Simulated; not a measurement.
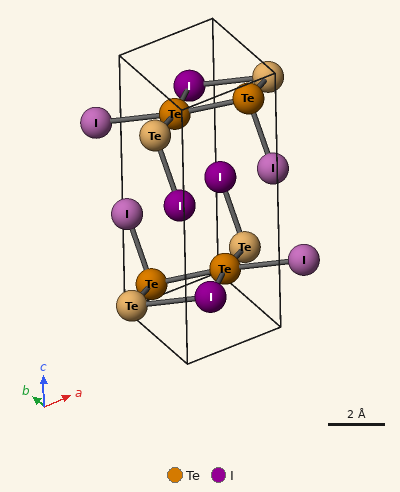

The structure as given in the input (ball-and-stick view of the cell of the calculation, seen slightly off an axis; neighbours outside the cell are drawn fainter). An atom can appear more than once, as a periodic image.

TeI: single-point calculation

The run: single-point calculation of TeI (8 atoms in the cell). Method and program: DFT, PBE, plane waves, PAW, no spin polarisation.

The structure derives from a Materials Project entry. The geometry comes from this level: r2scan-rvv10 (a point of a series of volumes). It belongs to a series of runs on one base structure; here: volume -8%. Figures and captions count atoms from 1; the log counts them from 0 in places.

**Input file**
```yaml
crystal:
  lattice:
    - [4.0881969468, 0.0020103826, 0.000787241]
    - [2.0394595738, 7.5866800614, 0.0850773005]
    - [2.0409238713, 0.0807829827, 9.1852048009]
  atoms:
    - { symbol: Te, position: [0.3020837079, 0.5790978763, 0.8166854468] }
    - { symbol: Te, position: [0.9186698889, 0.3190076207, 0.8435047725] }
    - { symbol: Te, position: [0.0813301111, 0.6809923793, 0.1564952275] }
    - { symbol: Te, position: [0.6979162921, 0.4209021237, 0.1833145532] }
    - { symbol: I, position: [0.3432271722, 0.1258260428, 0.1876657002] }
    - { symbol: I, position: [0.8951184514, 0.7695616846, 0.4402831405] }
    - { symbol: I, position: [0.1048815486, 0.2304383154, 0.5597168595] }
    - { symbol: I, position: [0.6567728278, 0.8741739572, 0.8123342998] }
kpoints:
  mp_grid: { grid: [2, 2, 2] }
hamiltonian:
  xc: pbe
scf:
  occupations: { method: fermi_dirac, width: 0.02 }
  n_extra_bands: 6
output:
  forces: true
  stress: true
  eigenvalues: true
basis:
  ecutwfc: 260
```

Hardware: 2 threads of Arm Neoverse V2, 24 GiB of memory available, shared host.

Launched with:
```bash
dft run input.yaml --threads 2 --pin off --max-ram 3686MiB --backend cpu --events-out ev --progress --plain --runs-dir out
```

**Log**
```
Warning: basis.ecutwfc = 260 eV is below the records' recommended 420 eV, and the density's cutoff is lower with it unless basis.ecutrho_ratio is high enough to keep the records' density cutoff: compare with a run at a higher cutoff
scf.n_extra_bands = 6 over 66 filled bands (N_el = 132.0): the run solves 72 bands
Engine: dft, aarch64-unknown-linux-gnu
Pseudopotentials: kind: paw
Pseudopotential: Te, paw, valence charge 16, recommended cutoff 420 eV (normal), Te.paw
Pseudopotential: I, paw, valence charge 17, recommended cutoff 420 eV (normal), I.paw
Functional definition: PBE
  parameter kappa = 0.804
  parameter beta = 0.06672455060314922
  exchange = pbe_x(kappa = kappa, mu = beta*pi^2/3)
  correlation = pbe_c(beta = beta)
Crystal: 8 atoms, lattice volume = 284.809 Å³
Basis set: ecut = 260 eV, 2721 PW (Γ), exchange–correlation on 48×90×100 points (8 copies of the dense FFT grid, shifted against one another)
Bands: 72, of which v1, the nominal top of the filled ones, is band 66 counted from 1 (65 counted from 0)
Symmetry: 2 space group operations
Space group: P-1 (ITA 2), of the structure as read, at distance tolerance 6.6e-5 Å
k-points: 8
Non-local potential: Te, projectors of the file, l = 0: 2, l = 1: 2, l = 2: 2, l = 3: 2
Non-local potential: I, projectors of the file, l = 0: 2, l = 1: 2, l = 2: 2, l = 3: 2
PAW form: soft (Blöchl's): semilocal exchange-correlation on the pseudo side does not see the compensation charge
PAW one-centre angular grid: Te, 590 points (default); XC on 64 Gauss nodes
PAW one-centre angular grid: I, 590 points (default); XC on 64 Gauss nodes
Initial density: superposition of atomic densities (neutral atoms: chi_scale 0, normalization atom), corrected by the library's trained network
Initial wavefunctions: pseudopotential atomic-orbital guess
Functional: x = pbe(κ = 0.804, μ = 0.2195149727645171), c = pbe(β = 0.06672455060314922)
SCF iter   1: F=—  HF=-57966.495068 eV  |F-HF|=—  |Δ(HF+E_count)|=         —  Δρ=7.41e-3  dr2=9.99e-2  ethr=1.77e-3  ⟨swp⟩=7.4  Hψ=2367  notcnv=0
preconditioner: auto → Resta (q_TF=auto, 2.400 Å⁻¹)  ε∞=5.7  [insulator: Δε(μ)=0.798 eV  Ē_g=7.356 eV  σ=0.020 eV  W_gap=1.00  n_scr=70 (ndim 8)  ℏωp=15.9 eV  f_vac=0.053  D(μ)=0.00/eV (n_scr^D=0)  ε∞_Penn≈5.7]
SCF iter   2: F=—  HF=-57966.422561 eV  |F-HF|=—  |Δ(HF+E_count)|=   7.25e-2  Δρ=3.20e-3  dr2=2.20e-2  ethr=7.57e-5  ⟨swp⟩=2.1  Hψ=1266  notcnv=0  defer=12
SCF iter   3: F=—  HF=-57966.416461 eV  |F-HF|=—  |Δ(HF+E_count)|=   6.10e-3  Δρ=8.00e-4  dr2=2.82e-3  ethr=1.67e-5  ⟨swp⟩=2.5  Hψ=1128  notcnv=0  defer=12
SCF iter   4: F=—  HF=-57966.416543 eV  |F-HF|=—  |Δ(HF+E_count)|=   8.13e-5  Δρ=2.30e-4  dr2=4.79e-4  ethr=2.14e-6  ⟨swp⟩=2.0  Hψ=772  notcnv=0  defer=12
SCF iter   5: F=—  HF=-57966.416564 eV  |F-HF|=—  |Δ(HF+E_count)|=   2.09e-5  Δρ=9.59e-5  dr2=4.00e-5  ethr=3.63e-7  ⟨swp⟩=2.0  Hψ=697  notcnv=0  defer=12
SCF iter   6: F=—  HF=-57966.416680 eV  |F-HF|=—  |Δ(HF+E_count)|=   1.17e-4  Δρ=2.34e-5  dr2=2.49e-6  ethr=3.03e-8  ⟨swp⟩=2.0  Hψ=772  notcnv=0  defer=12
SCF iter   7: F=—  HF=-57966.416683 eV  |F-HF|=—  |Δ(HF+E_count)|=   2.47e-6  Δρ=7.60e-6  dr2=3.53e-7  ethr=1.88e-9  ⟨swp⟩=2.5  Hψ=996  notcnv=0  defer=12
SCF iter   8: F=-57966.416683 eV  HF=-57966.416683 eV  |F-HF|=3.27e-8  |Δ(HF+E_count)|=   2.63e-7  Δρ=2.36e-6  dr2=2.90e-8  ethr=7.58e-11  ⟨swp⟩=8.8  Hψ=2448  notcnv=0
SCF 1 converged in 8 iterations: F = -57966.416683 eV  dr2 = 2.90e-8
  greatest PAW one-centre occupation: 1.005 electrons in one spin orbital (limit 2), on the Te atom at site 3 (counted from 0), in its partial waves of l = 2
SCF converged after 8 iterations
Free energy (F): -57966.416683 eV
Harris-Foulkes:  -57966.416683 eV  (|F-HF|=3.27e-8)
Internal energy: -57966.416683 eV  (E = F + TS)
E sigma→0 (E₀):  -57966.416683 eV
Fermi energy:    7.903535 eV
--- Per-component energies (eV) ---
  E_band       = -2572.700558
  E_kinetic    = 1515.002562
  E_local      = -13449.750698  (includes V_loc(G=0)·N_el)
  E_nonlocal   = -1619.750746
  E_hartree    = 7556.301868
  E_xc         = -1017.060632
  E_vxc        = -940.091247  (∫ρ·V_xc dr)
  E_paw        = -37908.973771  (= ΣΔE_a)
  E_vpaw       = -3190.715499  (= ΣTr[D̂ρ^β])
  E_aug_tail   = 0.003191  (compensation charges beyond the density's cutoff)
  E_ewald      = -13042.188456
  E_smearing   = -0.000000  (= −TS)
  E_closure    = -0.000000  (closes the sum)
  Σ components = -57966.416683   (vs F -57966.416683, Δ=0.00e0)
--- Forces (eV/Å), atoms counted from 1 ---
  atom   1  Te    -0.00007857     0.18523491    -0.16345853
  atom   2  Te     0.00011263     0.01486608     0.62600428
  atom   3  Te    -0.00011263    -0.01486608    -0.62600428
  atom   4  Te     0.00007857    -0.18523491     0.16345853
  atom   5  I      0.00025694     0.01414403    -0.00754133
  atom   6  I     -0.00053131     0.24480935     0.67181201
  atom   7  I      0.00053131    -0.24480935    -0.67181201
  atom   8  I     -0.00025694    -0.01414403     0.00754133
  max |Σ_I F_I| component: 2.78e-17 eV/Å
--- Stress (GPa, compression-positive) ---
        9.484578       0.006730       0.003418
        0.006730       3.834763       0.756386
        0.003418       0.756386       4.458761
  P = ⅓ Tr σ = 5.9260 GPa (59.260 kbar)
--- Band table (eV; the first three rows and the last of 8) ---
  k-point 0: bands = ["-37.3941", "-37.3928", "-37.3907", "-37.3886", "-37.3217", "-37.3161", "-37.2871", "-37.2820", "-37.2808", "-37.2764", "-37.2739", "-37.2682", "-37.1907", "-37.1778", "-37.1742", "-37.1635", "-36.9395", "-36.9364", "-36.9274", "-36.9230", "-30.1885", "-30.1876", "-30.1605", "-30.1572", "-30.1132", "-30.1075", "-30.0845", "-30.0824", "-30.0327", "-30.0323", "-29.9806", "-29.9744", "-29.9227", "-29.9171", "-29.7496", "-29.7465", "-29.7246", "-29.7147", "-29.6562", "-29.6546", "-6.5281", "-5.8649", "-5.2248", "-4.9428", "-4.4317", "-3.8499", "-2.1804", "-1.7340", "2.6885", "3.4630", "3.9607", "4.1632", "4.5033", "4.5971", "4.6770", "4.7556", "4.9300", "5.2591", "5.6625", "5.7275", "5.8187", "6.9493", "6.9617", "7.1819", "7.2166", "7.2845", "9.0301", "9.2127", "9.3723", "9.6565", "9.6889", "10.6823"]
  k-point 1: bands = ["-37.4005", "-37.3956", "-37.3932", "-37.3910", "-37.3196", "-37.3161", "-37.2884", "-37.2827", "-37.2811", "-37.2793", "-37.2632", "-37.2627", "-37.1839", "-37.1809", "-37.1764", "-37.1736", "-36.9426", "-36.9344", "-36.9315", "-36.9271", "-30.1884", "-30.1863", "-30.1635", "-30.1623", "-30.1106", "-30.1098", "-30.0853", "-30.0813", "-30.0414", "-30.0304", "-29.9814", "-29.9778", "-29.9228", "-29.9207", "-29.7485", "-29.7457", "-29.7226", "-29.7207", "-29.6534", "-29.6509", "-6.4214", "-6.0628", "-5.1463", "-5.0220", "-4.1363", "-4.0644", "-2.1926", "-1.6028", "2.1859", "3.1518", "3.9260", "4.2385", "4.3802", "4.5567", "4.8107", "5.0597", "5.3656", "5.4168", "5.5165", "6.0289", "6.3948", "6.5507", "7.1203", "7.1605", "7.2215", "7.5145", "8.9037", "9.0977", "9.1909", "9.3610", "9.6321", "9.6645"]
  k-point 2: bands = ["-37.3948", "-37.3936", "-37.3928", "-37.3885", "-37.3180", "-37.3170", "-37.2927", "-37.2832", "-37.2811", "-37.2793", "-37.2681", "-37.2655", "-37.1889", "-37.1813", "-37.1774", "-37.1708", "-36.9347", "-36.9338", "-36.9331", "-36.9259", "-30.1888", "-30.1829", "-30.1630", "-30.1617", "-30.1143", "-30.1138", "-30.0888", "-30.0854", "-30.0390", "-30.0323", "-29.9761", "-29.9711", "-29.9185", "-29.9136", "-29.7485", "-29.7459", "-29.7262", "-29.7179", "-29.6570", "-29.6564", "-6.3825", "-5.7658", "-5.5764", "-5.1263", "-4.2351", "-3.9327", "-2.0199", "-1.4197", "2.8109", "3.0410", "3.3389", "3.8544", "3.9124", "4.3800", "4.6009", "4.6573", "5.9521", "6.1154", "6.1260", "6.2106", "6.4325", "6.8788", "6.8916", "7.0495", "7.1149", "7.2369", "8.3733", "8.5222", "9.0136", "9.3011", "9.3410", "10.6468"]
  k-point 7: bands = ["-37.3938", "-37.3923", "-37.3901", "-37.3890", "-37.3222", "-37.3184", "-37.2909", "-37.2829", "-37.2777", "-37.2768", "-37.2647", "-37.2640", "-37.1879", "-37.1841", "-37.1771", "-37.1728", "-36.9342", "-36.9341", "-36.9265", "-36.9250", "-30.1903", "-30.1901", "-30.1623", "-30.1588", "-30.1162", "-30.1115", "-30.0356", "-30.0336", "-30.0212", "-30.0206", "-29.9829", "-29.9821", "-29.9704", "-29.9695", "-29.7515", "-29.7472", "-29.7254", "-29.7208", "-29.6492", "-29.6457", "-5.3666", "-5.2475", "-4.8225", "-4.5848", "-3.9206", "-3.8898", "-3.0030", "-2.9774", "1.9492", "2.3222", "2.7025", "2.8392", "3.3864", "3.7842", "4.3949", "4.4081", "5.2408", "5.2409", "5.5733", "5.6230", "5.8088", "6.1658", "6.3204", "6.7412", "6.7734", "6.8047", "8.9410", "9.2844", "9.8024", "9.8192", "10.5746", "10.6410"]
```

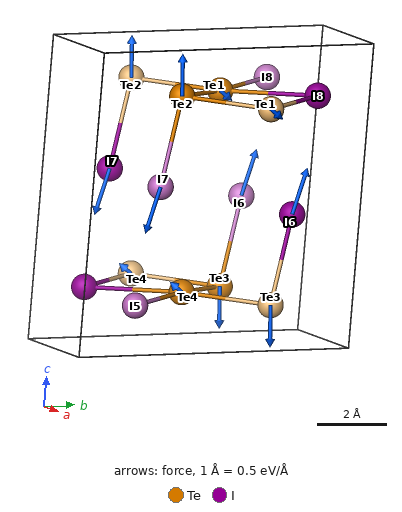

Forces on the atoms as blue arrows (ball-and-stick view of the cell of the calculation, seen slightly off an axis; neighbours outside the cell are drawn fainter; atoms are numbered from 1 in the order of the input); the smallest are left out. The largest act on I6, I7 (0.72 eV/Å); Te2, Te3 (0.63 eV/Å); Te1, Te4 (0.25 eV/Å). 

**Results in brief**

```csv
quantity,value
outcome,converged
space group (tolerance 0.01 Å),C2/m (12)
electrons treated,132
free energy,−57966.4167 eV
Fermi energy,7.904 eV
gap on the k-point mesh,0.78 eV
pressure,5.93 GPa
largest force (length of the vector),0.715 eV/Å
wall time,2.6 s (CPU time 5 s)
peak memory,0.45 GiB
```

**Remarks**

Warnings of the run: the cutoff is below the recommended one. So coarse a mesh can miss the band edges, so the true gap of this method can be much smaller, or zero. The k-point mesh is coarse for a cell of this size, so the results may not be converged.
